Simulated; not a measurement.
# Energy along a hop: V_F in K₂TiF₆

An F vacancy in K₂TiF₆ (P3̄m1), in a supercell of 54 atoms with charge +1. A path for an F atom between two relaxed sites was found by the nudged elastic band method with three images, the highest of which climbs to the saddle (PBEsol). Points are images; the line only guides the eye.

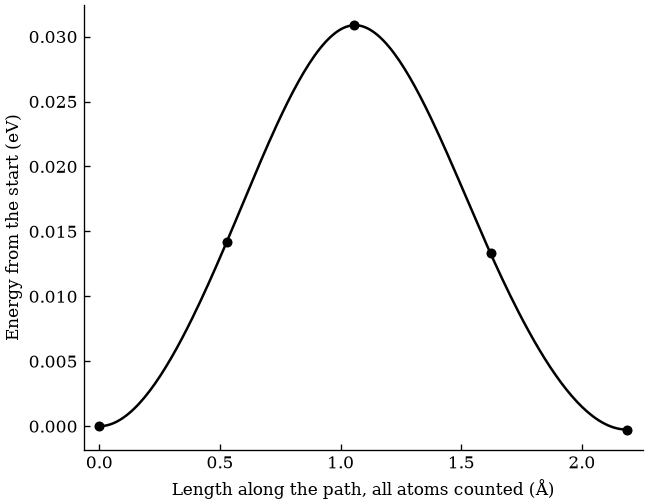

The barrier is 0.03 eV, the same both ways to within 0.01 eV. At the highest image the moving F atom is 1.83 Å from its nearest neighbour, a Ti atom, against 1.84 Å at the start. With an assumed attempt frequency of 10¹³ per second, that means about 4.9 × 10¹² hops per second at 500 K. No image-charge correction is applied; it largely cancels along a path at fixed charge.

Unless a measurement is named, the values are calculated.

Run time: 6.5 s on 1 × NVIDIA GB200 (shared by up to 2 runs) with 32 threads of Arm Neoverse V2, shared host (nudged elastic band, PBEsol, K12Ti6F35, 53 atoms, charge +1, k-mesh 1×1×1, cutoff 420 eV).
